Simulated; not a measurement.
Sb: single-point calculation

System: Sb (2 atoms in the cell).
Method: DFT r2SCAN, scalar-relativistic, plane waves, PAW, no spin polarisation.

The structure derives from an entry of the Crystallography Open Database. Figures and captions count atoms from 1; the log counts them from 0 in places.

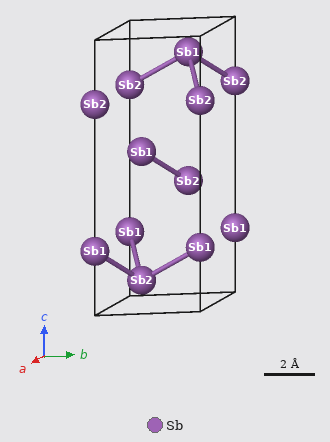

**Figure 1.** The input geometry (ball-and-stick view of the cell 3 times as large as that of the calculation, set on its symmetry axes, seen slightly off an axis; atoms are numbered from 1 in the order of the input). An atom can appear more than once, as a periodic image.

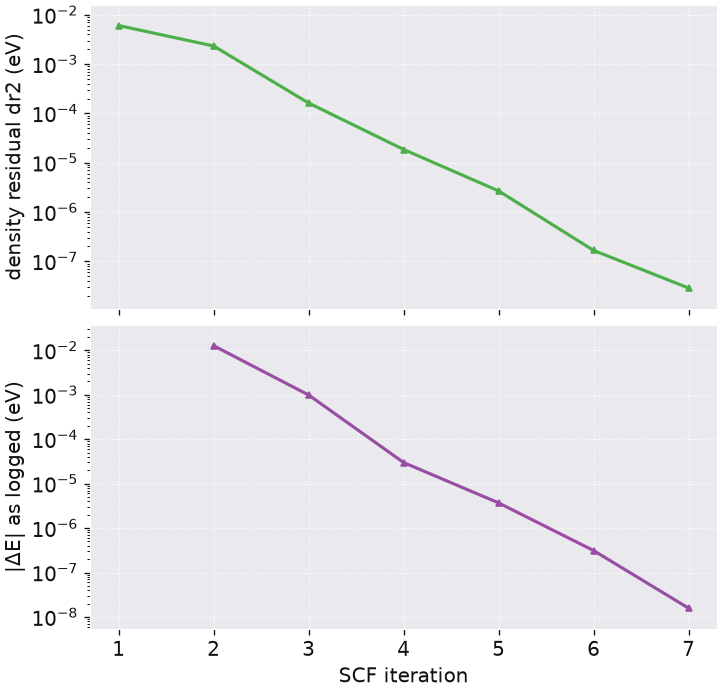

**Figure 2.** Convergence of the self-consistent field: density residual dr2 and size of the energy change against the SCF iteration. The residual falls at every step.

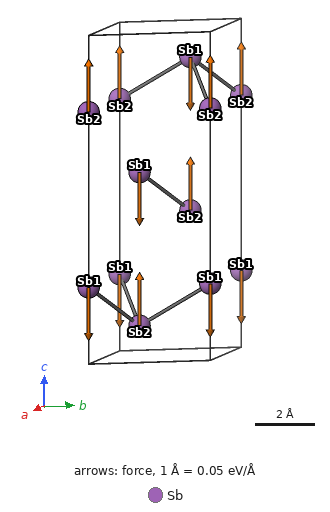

**Figure 3.** Forces on the atoms as orange arrows (ball-and-stick view of the cell 3 times as large as that of the calculation, set on its symmetry axes, seen slightly off an axis; atoms are numbered from 1 in the order of the input). The largest act on Sb1, Sb2 (0.09 eV/Å). The geometry is not a stationary point of this energy.

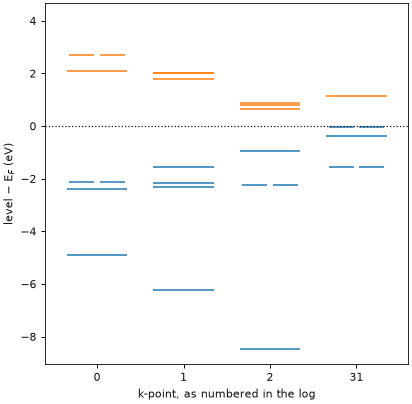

**Figure 4.** Kohn–Sham levels near the Fermi level (dotted) at the few k-points that the log prints; levels within 0.02 eV of each other stand side by side. The system is metallic on the full mesh.

The input and output of the run follow.

## Input
```yaml
crystal:
  lattice:
    - [2.1542, 1.2437279499, 3.758]
    - [-2.1542, 1.2437279499, 3.758]
    - [0.0, -2.4874558998, 3.758]
  atoms:
    - { symbol: Sb, position: [0.23349, 0.23349, 0.23349] }
    - { symbol: Sb, position: [0.76651, 0.76651, 0.76651] }
basis:
  ecutwfc: 500
kpoints:
  mp_grid: { grid: [6, 6, 6] }
hamiltonian:
  xc: r2scan
scf:
  occupations: { method: gaussian, width: 0.1 }
output:
  forces: true
  stress: true
  eigenvalues: true
```

Launched with:
```bash
dft run input.yaml --threads 2 --pin off --max-ram 5120MiB --backend cpu --events-out ev --progress --plain --runs-dir out
```

## The program's output
```
Engine: dft, x86_64-unknown-linux-gnu
Pseudopotentials: kind: paw
Pseudopotential: Sb, paw, valence charge 15, recommended cutoff 500 eV (meta_gga), Sb.paw
Functional definition: r2SCAN
  parameter k0 = 0.174
  parameter k1 = 0.065
  parameter a1 = 4.9479
  exchange = r2scan_x(k0 = k0, k1 = k1, a1 = a1)
  correlation = r2scan_c
Crystal: 2 atoms, lattice volume = 60.411 Å³
Basis set: ecut = 500 eV, 1525 PW (Γ), exchange–correlation on 144×144×144 points (64 copies of the dense FFT grid, shifted against one another)
Bands: 19, of which v1, the nominal top of the filled ones, is band 15 counted from 1 (14 counted from 0)
Symmetry: 12 space group operations
Space group: R-3m (ITA 166), of the structure as read, at distance tolerance 3.9e-5 Å
k-points: 32 of 216
Non-local potential: Sb, projectors of the file, l = 0: 2, l = 1: 2, l = 2: 2, l = 3: 2
PAW form: soft (Blöchl's): semilocal exchange-correlation on the pseudo side does not see the compensation charge
PAW frozen core: Sb, regenerated for the run's functional (the file was generated under x = pbe(κ = 0.804, μ = 0.2195149727645171), c = pbe(β = 0.06672455060314922))
PAW one-centre angular grid: Sb, 590 points (default); XC on 160 Gauss nodes
Initial density: superposition of atomic densities (neutral atoms: chi_scale 0, normalization atom), corrected by the library's trained network
Initial wavefunctions: pseudopotential atomic-orbital guess
Functional: x = r2scan, c = r2scan; τ floored in thin density (d = 2e-4 eV/Å³)
SCF iter   1: F=—  HF=-12998.238264 eV  |F-HF|=—  |Δ(HF+E_count)|=         —  Δρ=4.79e-3  dr2=6.04e-3  dr2_τ=1.54e-3  ethr=1.77e-3  ⟨swp⟩=6.0  Hψ=3126  notcnv=0
preconditioner: auto → Kerker (q_TF=auto, 2.428 Å⁻¹)  [metal: Δε(μ)=0.067 eV  Ē_g=9.180 eV  σ=0.100 eV  W_gap=0.36  n_scr=14 (ndim 8)  ℏωp=15.1 eV  f_vac=0.002  D(μ)=0.38/eV (n_scr^D=0)]
SCF iter   2: F=—  HF=-12998.250923 eV  |F-HF|=—  |Δ(HF+E_count)|=   1.27e-2  Δρ=2.74e-3  dr2=2.32e-3  dr2_τ=3.71e-5  ethr=2.01e-5  ⟨swp⟩=2.8  Hψ=1368  notcnv=0
SCF iter   3: F=—  HF=-12998.251910 eV  |F-HF|=—  |Δ(HF+E_count)|=   9.87e-4  Δρ=5.86e-4  dr2=1.62e-4  dr2_τ=6.51e-6  ethr=7.72e-6  ⟨swp⟩=2.6  Hψ=889  notcnv=0
SCF iter   4: F=—  HF=-12998.251940 eV  |F-HF|=—  |Δ(HF+E_count)|=   2.98e-5  Δρ=1.54e-4  dr2=1.85e-5  dr2_τ=2.31e-7  ethr=5.41e-7  ⟨swp⟩=3.0  Hψ=1091  notcnv=0
SCF iter   5: F=—  HF=-12998.251944 eV  |F-HF|=—  |Δ(HF+E_count)|=   3.68e-6  Δρ=5.09e-5  dr2=2.67e-6  dr2_τ=3.15e-8  ethr=6.16e-8  ⟨swp⟩=2.0  Hψ=755  notcnv=0
SCF iter   6: F=—  HF=-12998.251944 eV  |F-HF|=—  |Δ(HF+E_count)|=   3.11e-7  Δρ=1.43e-5  dr2=1.66e-7  dr2_τ=5.43e-9  ethr=8.91e-9  ⟨swp⟩=2.1  Hψ=795  notcnv=0
SCF iter   7: F=-12998.251944 eV  HF=-12998.251944 eV  |F-HF|=1.17e-9  |Δ(HF+E_count)|=   1.57e-8  Δρ=6.17e-6  dr2=2.87e-8  dr2_τ=8.09e-10  ethr=3.33e-10  ⟨swp⟩=6.0  Hψ=2580  notcnv=0
SCF 1 converged in 7 iterations: F = -12998.251944 eV  dr2 = 2.87e-8
  greatest PAW one-centre occupation: 0.994 electrons in one spin orbital (limit 2), on the Sb atom at site 1 (counted from 0), in its partial waves of l = 2
SCF converged after 7 iterations
Free energy (F): -12998.251944 eV
Harris-Foulkes:  -12998.251944 eV  (|F-HF|=1.17e-9)
Internal energy: -12998.250023 eV  (E = F + TS)
E sigma→0 (E₀):  -12998.250984 eV
Entropy (-TS):   -0.001921 eV (-0.960 meV/atom)
Fermi energy:    10.149953 eV
--- Per-component energies (eV) ---
  E_band       = -360.033396
  E_kinetic    = 412.488494
  E_local      = -3195.430594  (includes V_loc(G=0)·N_el)
  E_nonlocal   = 725.959942
  E_hartree    = 1450.846471
  E_xc         = -254.550264
  E_vxc        = -205.354826  (∫ρ·V_xc dr)
  E_paw        = -9203.706093  (= ΣΔE_a)
  E_vpaw       = -1013.234042  (= ΣTr[D̂ρ^β])
  E_aug_tail   = -0.000001  (compensation charges beyond the density's cutoff)
  E_vtau       = 13.848692  (kinetic-family band-sum trace: ∫τ·v_τ [+ j·A + Jᵃ·Aᵃ] dr)
  E_ewald      = -2934.870052
  E_core_change = 1.012074  (= ΣΔE_core)
  E_smearing   = -0.001921  (= −TS)
  E_closure    = -0.000000  (closes the sum)
  Σ components = -12998.251944   (vs F -12998.251944, Δ=0.00e0)
--- Forces (eV/Å), atoms counted from 1 ---
  atom   1  Sb    -0.00000000    -0.00000000    -0.09289223
  atom   2  Sb     0.00000000     0.00000000     0.09289223
  max |Σ_I F_I| component: 4.63e-18 eV/Å
--- Stress (GPa, compression-positive) ---
        1.750609       0.000000       0.000000
       -0.000000       1.750609      -0.000000
        0.000000       0.000000       1.620606
  P = ⅓ Tr σ = 1.7073 GPa (17.073 kbar)
--- Band table (eV; the first three rows and the last of 32) ---
  k-point 0: bands = ["-20.2962", "-20.2962", "-20.1995", "-20.1995", "-20.1697", "-20.0743", "-20.0743", "-20.0656", "-19.9884", "-19.9884", "-3.2912", "5.2438", "7.7603", "8.0371", "8.0371", "12.2265", "12.8498", "12.8498", "15.5097"]
  k-point 1: bands = ["-20.2843", "-20.2791", "-20.1937", "-20.1895", "-20.1624", "-20.0822", "-20.0800", "-20.0732", "-20.0050", "-20.0011", "-2.9677", "3.9003", "7.8114", "7.9760", "8.5997", "11.9361", "12.1441", "12.1655", "14.9558"]
  k-point 2: bands = ["-20.2564", "-20.2335", "-20.1813", "-20.1635", "-20.1423", "-20.1063", "-20.1034", "-20.0853", "-20.0442", "-20.0314", "-2.0164", "1.6819", "7.9045", "7.9108", "9.2152", "10.8031", "10.9599", "11.0107", "16.1383"]
  k-point 31: bands = ["-20.2418", "-20.2418", "-20.1792", "-20.1792", "-20.1475", "-20.0887", "-20.0887", "-20.0857", "-20.0483", "-20.0483", "-1.6584", "0.6457", "8.5755", "8.5755", "9.7603", "10.1229", "10.1229", "11.2949", "17.6108"]
```

## Key numbers

| quantity | value |
| --- | --- |
| outcome | converged |
| space group (tolerance 0.01 Å) | R-3m (166) |
| electrons treated | 30 |
| free energy | −12998.2519 eV |
| Fermi energy | 10.150 eV |
| gap on the k-point mesh | none (metallic) |
| pressure | 1.71 GPa |
| largest force (length of the vector) | 0.093 eV/Å |
| hardware | 2 threads of AMD EPYC (Zen 3), 16 GiB of memory available, shared host |
| wall time | 2.3 s (CPU time 4.2 s) |
| peak memory | 0.6 GiB |
